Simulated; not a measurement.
# Magnetic state of CrClO from several starts

Aim: find out whether CrClO carries moments, and which collinear order costs least.

Method: PBE with U = 3.5 eV on Cr d; plane-wave spin-polarised DFT, collinear, PAW, self-consistent single point; PAW set soft_1.

## (1) Starting point

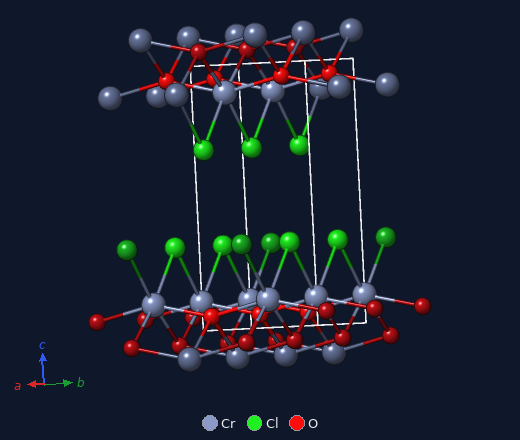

The cell as given, slightly off an axis (chromium light blue, chlorine green, oxygen red). 2×1×1 cells are drawn. Some periodic images of atoms are drawn too.

Coordinates:

```cif
data_structure
_symmetry_space_group_name_H-M 'P 1'
_symmetry_Int_Tables_number 1
_cell_length_a 3.1901
_cell_length_b 3.8666
_cell_length_c 7.9525
_cell_angle_alpha 90.000
_cell_angle_beta 90.000
_cell_angle_gamma 90.000
_cell_volume 98.09
loop_
_atom_site_label
_atom_site_type_symbol
_atom_site_fract_x
_atom_site_fract_y
_atom_site_fract_z
_atom_site_occupancy
Cr1 Cr 0.00000 0.00000 0.10604 1
Cr2 Cr 0.50000 0.50000 0.89396 1
Cl3 Cl 0.00000 0.50000 0.68142 1
Cl4 Cl 0.50000 0.00000 0.31858 1
O5 O 0.50000 0.00000 0.94782 1
O6 O 0.00000 0.50000 0.05218 1
```

## (2) Start 1: ferro ++

The density is converged from the given moments; the state reached depends on that start.

All moments start parallel, the simplest order.

Contents of input.yaml:

```yaml
crystal:
  lattice:
    - [3.19007562, 0.0, 0.0]
    - [0.0, 3.86656054, 0.0]
    - [0.0, 0.0, 7.95246044]
  atoms:
    - { symbol: Cr, position: [0.0, 0.0, 0.10604032], spin: 3.0 }
    - { symbol: Cr, position: [0.5, 0.5, 0.89395968], spin: 3.0 }
    - { symbol: Cl, position: [0.0, 0.5, 0.68142194] }
    - { symbol: Cl, position: [0.5, 0.0, 0.31857806] }
    - { symbol: O, position: [0.5, 0.0, 0.9478179] }
    - { symbol: O, position: [0.0, 0.5, 0.0521821] }
magnetization:
  spin_polarized: true
kpoints:
  mp_grid: { grid: [8, 6, 4] }
hamiltonian:
  xc: pbe
  hubbard:
    sites: [{ species: Cr, l: d, u_eff: 3.5 }]
    projectors: ortho-atomic
  pseudopotentials: { kind: paw, paw: { folder: soft_1 } }
scf:
  occupations: { method: fermi_dirac, width: 0.05 }
checkpoint:
  write: ground.run
  compress: false
  write_wavefunctions: false
  write_every: 100000
output:
  write_density: true
  write_potential: true
  elf: true
  volumetric_format: npy
```

Started as:

```bash
$ dft run input.yaml --threads 4 --pin off --max-ram 15360MiB --backend cpu --events-out ev --progress --plain --runs-dir out
```

Numbers of over 12 decimals in the logs are rounded to 6 here.

The program printed:

```text
Engine: dft, x86_64-unknown-linux-gnu
Pseudopotentials: kind: paw
Pseudopotential: Cr, paw, valence charge 14, recommended cutoff 420 eV (normal), soft_1/Cr.paw
Pseudopotential: Cl, paw, valence charge 7, recommended cutoff 420 eV (normal), soft_1/Cl.paw
Pseudopotential: O, paw, valence charge 6, recommended cutoff 420 eV (normal), soft_1/O.paw
Functional definition: PBE
  parameter kappa = 0.804
  parameter beta = 0.066725
  exchange = pbe_x(kappa = kappa, mu = beta*pi^2/3)
  correlation = pbe_c(beta = beta)
Crystal: 6 atoms, lattice volume = 98.091 Å³
Basis set: ecut = 420 eV, 1949 PW (Γ)
Bands: 36, of which v1, the nominal top of the filled ones, is band 27 counted from 1 (26 counted from 0)
Symmetry: 8 space group operations
Space group: Pmmn (ITA 59), of the structure as read, at distance tolerance 4.6e-5 Å
Magnetic group: BNS 59.405 (UNI 503), of the structure as read, at distance tolerance 4.6e-5 Å
k-points: 60 of 192
Non-local potential: Cr, projectors of the file, l = 0: 3, l = 1: 2, l = 2: 3, l = 3: 1
Non-local potential: Cl, projectors of the file, l = 0: 2, l = 1: 2, l = 2: 1
Non-local potential: O, projectors of the file, l = 0: 2, l = 1: 2, l = 2: 1
PAW form: soft (Blöchl's): semilocal exchange-correlation on the pseudo side does not see the compensation charge
PAW one-centre angular grid: Cr, 590 points (default); XC on 64 Gauss nodes
PAW one-centre angular grid: Cl, 110 points (default); XC on 64 Gauss nodes
PAW one-centre angular grid: O, 110 points (default); XC on 64 Gauss nodes
Initial density: superposition of atomic densities (chi_scale 0.1, normalization cell, long waves kept (reshape's long-wave potential 0.72 eV rms))
Starting moments: Σ|m| = 6 μB on 2 of 6 sites
Initial wavefunctions: pseudopotential atomic-orbital guess
Functional: x = pbe(κ = 0.804, μ = 0.219515), c = pbe(β = 0.066725)
SCF iter   1: F=—  HF=-10051.037651 eV  |F-HF|=—  |Δ(HF+E_count)|=         —  Δρ=8.17e-2 (↑8.17e-2 ↓4.20e-2)  dr2=4.38e1  dr2_m=8.48e-1  M=6.000 μB ∫|m|=8.132 μB  β_m=1.00  ethr=3.10e-3  ⟨swp⟩=7.0  Hψ=18410  notcnv=0
preconditioner: auto → Kerker (q_TF=auto, 2.470 Å⁻¹)  [metal: Δε(μ)=0.050 eV  Ē_g=10.022 eV  σ=0.050 eV  W_gap=0.24  n_scr=22 (ndim 8)  ℏωp=23.1 eV  f_vac=0.118  D(μ)=0.89/eV (n_scr^D=2)]
spin=Collinear: Kerker preconditioning applied to the charge; magnetization (m = ρ↑ − ρ↓) channel mixes plain (no charge-response kernel on spin).
SCF iter   2: F=—  HF=-10049.248301 eV  |F-HF|=—  |Δ(HF+E_count)|=    1.79e0  Δρ=3.22e-2 (↑3.22e-2 ↓2.34e-2)  dr2=6.63e0  dr2_m=2.60e-1  M=6.000 μB ∫|m|=7.379 μB  β_m=0.30  ethr=3.10e-3  ⟨swp⟩=3.6  Hψ=10313  notcnv=0  defer=114
SCF iter   3: F=—  HF=-10049.517818 eV  |F-HF|=—  |Δ(HF+E_count)|=   2.70e-1  Δρ=2.47e-2 (↑2.47e-2 ↓1.59e-2)  dr2=3.48e0  dr2_m=1.78e-1  M=6.000 μB ∫|m|=7.233 μB  β_m=0.30  ethr=3.10e-3  ⟨swp⟩=2.4  Hψ=6637  notcnv=0  defer=116
SCF iter   4: F=—  HF=-10049.516456 eV  |F-HF|=—  |Δ(HF+E_count)|=   1.36e-3  Δρ=1.56e-2 (↑1.56e-2 ↓1.22e-2)  dr2=1.04e0  dr2_m=9.84e-2  M=6.000 μB ∫|m|=7.136 μB  β_m=0.30  ethr=3.10e-3  ⟨swp⟩=2.9  Hψ=7074  notcnv=0  defer=125
SCF iter   5: F=—  HF=-10049.535139 eV  |F-HF|=—  |Δ(HF+E_count)|=   1.87e-2  Δρ=1.50e-2 (↑1.50e-2 ↓1.16e-2)  dr2=3.53e-1  dr2_m=9.60e-2  M=6.000 μB ∫|m|=6.944 μB  β_m=0.30  ethr=1.92e-3  ⟨swp⟩=3.5  Hψ=7974  notcnv=0  defer=133
SCF iter   6: F=—  HF=-10049.644765 eV  |F-HF|=—  |Δ(HF+E_count)|=   1.10e-1  Δρ=9.39e-3 (↑9.18e-3 ↓9.39e-3)  dr2=1.34e-1  dr2_m=4.86e-2  M=6.000 μB ∫|m|=6.895 μB  β_m=0.30  ethr=6.55e-4  ⟨swp⟩=2.9  Hψ=6784  notcnv=0  defer=142
SCF iter   7: F=—  HF=-10049.762433 eV  |F-HF|=—  |Δ(HF+E_count)|=   1.18e-1  Δρ=7.87e-3 (↑4.35e-3 ↓7.87e-3)  dr2=7.46e-2  dr2_m=2.48e-2  M=6.000 μB ∫|m|=6.862 μB  β_m=0.30  ethr=2.48e-4  ⟨swp⟩=2.4  Hψ=7552  notcnv=0  defer=157
SCF iter   8: F=—  HF=-10049.810370 eV  |F-HF|=—  |Δ(HF+E_count)|=   4.79e-2  Δρ=5.39e-3 (↑5.06e-3 ↓5.39e-3)  dr2=1.62e-2  dr2_m=2.17e-2  M=6.000 μB ∫|m|=6.785 μB  β_m=0.30  ethr=1.38e-4  ⟨swp⟩=2.0  Hψ=5210  notcnv=0  defer=159
Mixer restart at iter 8: flushing history
spin-set hold released at iteration 8 (site moments contracting): the magnetisation degrees of freedom join the quasi-Newton model from the next iteration; the mixer history was flushed
SCF iter   9: F=—  HF=-10049.846062 eV  |F-HF|=—  |Δ(HF+E_count)|=   3.57e-2  Δρ=4.69e-3 (↑4.69e-3 ↓4.07e-3)  dr2=1.02e-2  dr2_m=1.55e-2  M=6.000 μB ∫|m|=6.737 μB  β_m=0.59  ethr=3.00e-5  ⟨swp⟩=1.6  Hψ=4764  notcnv=0  defer=159
SCF iter  10: F=—  HF=-10049.905864 eV  |F-HF|=—  |Δ(HF+E_count)|=   5.98e-2  Δρ=2.22e-3 (↑9.39e-4 ↓2.22e-3)  dr2=4.55e-3  dr2_m=1.28e-3  M=6.000 μB ∫|m|=6.574 μB  β_m=0.65  ethr=1.88e-5  ⟨swp⟩=2.2  Hψ=8321  notcnv=0  defer=163
SCF iter  11: F=—  HF=-10049.907866 eV  |F-HF|=—  |Δ(HF+E_count)|=   2.00e-3  Δρ=1.62e-3 (↑1.62e-3 ↓5.00e-4)  dr2=2.27e-3  dr2_m=8.97e-4  M=6.000 μB ∫|m|=6.532 μB  β_m=0.73  ethr=8.43e-6  ⟨swp⟩=2.5  Hψ=8204  notcnv=0  defer=171
SCF iter  12: F=—  HF=-10049.908627 eV  |F-HF|=—  |Δ(HF+E_count)|=   7.61e-4  Δρ=4.92e-4 (↑4.92e-4 ↓3.81e-4)  dr2=4.46e-4  dr2_m=1.41e-4  M=6.000 μB ∫|m|=6.511 μB  β_m=0.87  ethr=4.21e-6  ⟨swp⟩=2.2  Hψ=5950  notcnv=0  defer=171
SCF iter  13: F=—  HF=-10049.908905 eV  |F-HF|=—  |Δ(HF+E_count)|=   2.78e-4  Δρ=1.38e-4 (↑1.38e-4 ↓1.19e-4)  dr2=2.37e-4  dr2_m=4.55e-6  M=6.000 μB ∫|m|=6.497 μB  β_m=0.88  ethr=8.25e-7  ⟨swp⟩=2.0  Hψ=6083  notcnv=0  defer=171
SCF iter  14: F=—  HF=-10049.908924 eV  |F-HF|=—  |Δ(HF+E_count)|=   1.92e-5  Δρ=6.71e-5 (↑6.61e-5 ↓6.71e-5)  dr2=7.64e-5  dr2_m=2.91e-8  M=6.000 μB ∫|m|=6.492 μB  β_m=0.94  ethr=4.38e-7  ⟨swp⟩=2.2  Hψ=5774  notcnv=0  defer=171
SCF iter  15: F=—  HF=-10049.908919 eV  |F-HF|=—  |Δ(HF+E_count)|=   5.40e-6  Δρ=3.22e-5 (↑2.74e-5 ↓3.22e-5)  dr2=1.12e-5  dr2_m=2.90e-7  M=6.000 μB ∫|m|=6.492 μB  β_m=0.96  ethr=1.42e-7  ⟨swp⟩=2.0  Hψ=5802  notcnv=0  defer=171
SCF iter  16: F=—  HF=-10049.908918 eV  |F-HF|=—  |Δ(HF+E_count)|=   1.40e-6  Δρ=8.96e-6 (↑8.96e-6 ↓7.97e-6)  dr2=7.67e-7  dr2_m=4.91e-9  M=6.000 μB ∫|m|=6.492 μB  β_m=0.98  ethr=2.07e-8  ⟨swp⟩=2.1  Hψ=5357  notcnv=0  defer=171
SCF iter  17: F=—  HF=-10049.908918 eV  |F-HF|=—  |Δ(HF+E_count)|=   4.91e-8  Δρ=4.35e-6 (↑4.10e-6 ↓4.35e-6)  dr2=1.42e-7  dr2_m=3.24e-10  M=6.000 μB ∫|m|=6.492 μB  β_m=0.99  ethr=1.42e-9  ⟨swp⟩=2.3  Hψ=5731  notcnv=0  defer=171
SCF iter  18: F=-10049.908918 eV  HF=-10049.908918 eV  |F-HF|=1.60e-9  |Δ(HF+E_count)|=   2.84e-8  Δρ=2.32e-6 (↑2.32e-6 ↓1.42e-6)  dr2=1.74e-8  dr2_m=4.97e-10  M=6.000 μB ∫|m|=6.492 μB  ethr=1.85e-10  ⟨swp⟩=9.2  Hψ=12958  notcnv=0
SCF 1 converged in 18 iterations: F = -10049.908918 eV  dr2 = 1.74e-8
  greatest PAW one-centre occupation: 1.000 electrons in one spin orbital (limit 2), on the Cr atom at site 1 (counted from 0), in its partial waves of l = 0
SCF converged after 18 iterations
Magnetization: 6.0000 μB (30.0000 up, 24.0000 down)
Absolute magnetization: 6.4920 μB (∫|ρ↑−ρ↓|, with the PAW one-centre terms)
Spin contamination: 0.0826 ħ² per cell (⟨S²⟩ above its minimum at these occupations)
Per-site moments (μB) at R_I (Å): [(2.489230, 0.816814), (2.489230, 0.816814), (-0.030330, 0.958645), (-0.030330, 0.958645), (-0.054151, 0.816814), (-0.054151, 0.816814)]
Free energy (F): -10049.908918 eV
Harris-Foulkes:  -10049.908918 eV  (|F-HF|=1.60e-9)
Internal energy: -10049.908918 eV  (E = F + TS)
E sigma→0 (E₀):  -10049.908918 eV
Fermi energy:    6.785691 eV
--- Per-component energies (eV) ---
  E_band       = -700.464793
  E_kinetic    = 1239.659755
  E_local      = -8109.428478  (includes V_loc(G=0)·N_el)
  E_nonlocal   = 260.373344
  E_hartree    = 3629.436506
  E_xc         = -587.156503
  E_vxc        = -706.849306  (∫ρ·V_xc dr)
  E_hubbard    = 3.808831  (on-site DFT+U / exact-exchange correction)
  E_vhub       = -7.803712  (the Hubbard potential's part of the band-sum identity)
  E_paw        = -4084.661023  (= ΣΔE_a)
  E_vpaw       = -635.291789  (= ΣTr[D̂ρ^β])
  E_aug_tail   = 0.003485  (compensation charges beyond the density's cutoff)
  E_ewald      = -2401.944835
  E_smearing   = -0.000000  (= −TS)
  E_closure    = -0.000000  (closes the sum)
  Σ components = -10049.908918   (vs F -10049.908918, Δ=0.00e0)
--- Band table (eV; the first three rows and the last of 120) ---
  k-point 0 ↑: bands = [... 23 lower, 3.7976, 3.8052, 3.9840, 4.7665, 4.8620, 5.5461, 5.8222, 7.8904, ... 5 higher]
  k-point 1 ↑: bands = [... 23 lower, 3.7820, 3.8250, 4.0203, 4.7316, 4.8262, 5.4491, 5.9084, 7.8484, ... 5 higher]
  k-point 2 ↑: bands = [... 23 lower, 3.7519, 3.8257, 4.0601, 4.6932, 4.7937, 5.3786, 5.9680, 7.8141, ... 5 higher]
  k-point 59 ↓: bands = [... 23 lower, 4.0753, 9.6959, 9.6959, 10.0664, 10.0664, 10.4357, 10.4357, 10.4427, ... 5 higher]
Occupation matrices written to <dir>
```

Wall time 11 s (4 threads of Intel Xeon Platinum 8375C at 2.90GHz (Ice Lake), shared host); peak memory 0.73 GiB.

Site moment by atom:

| atom | site moment (μB) |
| --- | --- |
| Cr1 | 2.49 |
| Cr2 | 2.49 |
| Cl3 | -0.03 |
| Cl4 | -0.03 |
| O5 | -0.05 |
| O6 | -0.05 |

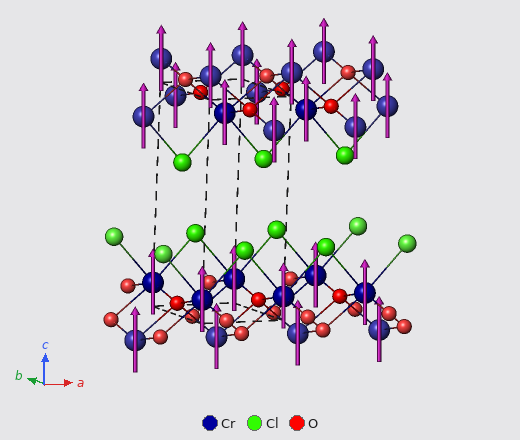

Site moment as arrows, the longest 2.49 μB. Up and down stand for the sign. Arrows give size and sign along the axis of quantisation, drawn up and down the page. 2×1×1 cells are drawn. Some periodic images of atoms are drawn too.

The run ends ferromagnetic, with moments up to 2.49 μB.

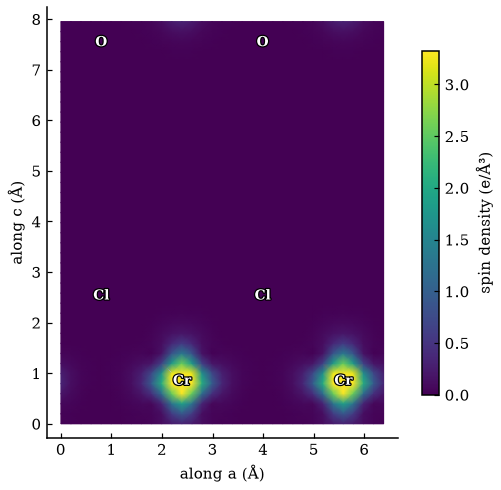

Spin density in the ac plane at fractional y = 0.000, with atoms of Cr and Cl and O within 0.2 Å of it. The map starts off the cell's origin, so that atoms lie inside it.

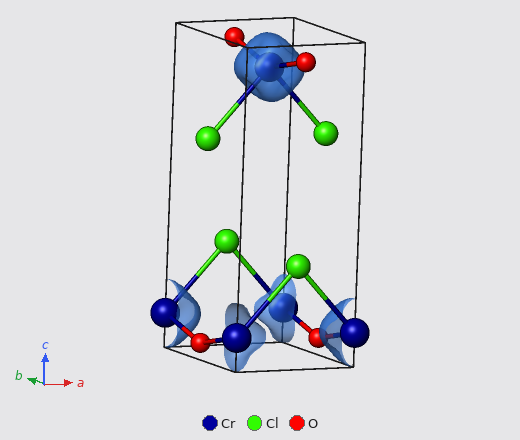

Surface of spin density = 0.35 e/Å³, which holds about 70 % of the integral of its size.

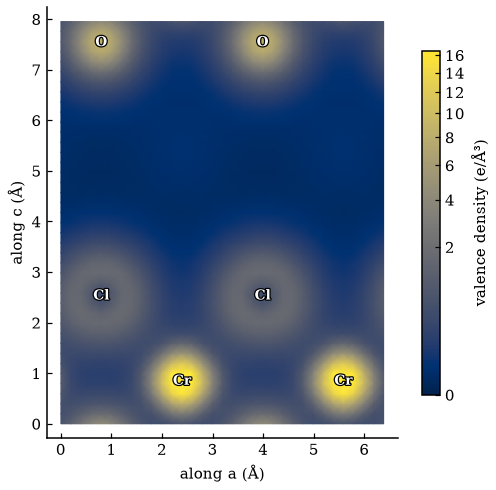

Valence density in the ac plane at fractional y = 0.000, with atoms of Cr and Cl and O within 0.2 Å of it. It is the smooth field of the valence electrons, not physical close to the nuclei. The map starts off the cell's origin, so that atoms lie inside it. The colour scale is stretched toward low values.

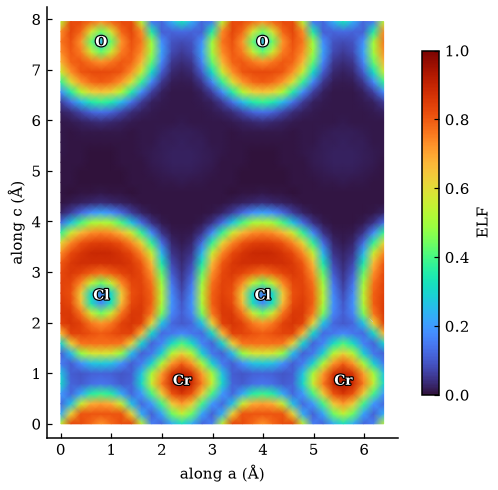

ELF in the ac plane at fractional y = 0.000, with atoms of Cr and Cl and O within 0.2 Å of it. It is the smooth field of the valence electrons, not physical close to the nuclei. The map starts off the cell's origin, so that atoms lie inside it.

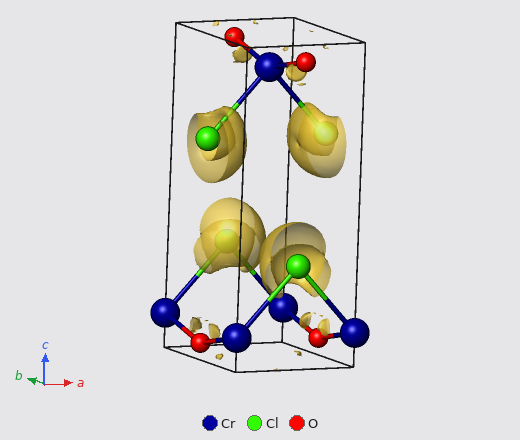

Surface of ELF = 0.84.

(Continued in part 2 of 2.)

[Logs and program files are shortened in this print: banners, set-up blocks, solver, clock and traceback lines can be left out without a mark of their own.]

[Logs are printed without paths, hosts, clocks, repeated set-up lines and the standing remarks that a program may print on its own settings, such as how far it seeks lower states.]

[Hosts, paths, dates, database ids (printed as entryN), source tags and the programs' standing remarks are cut or masked in the printed files.]

[Where a cell is said to come from a database of computed structures, the database is the Materials Project.]
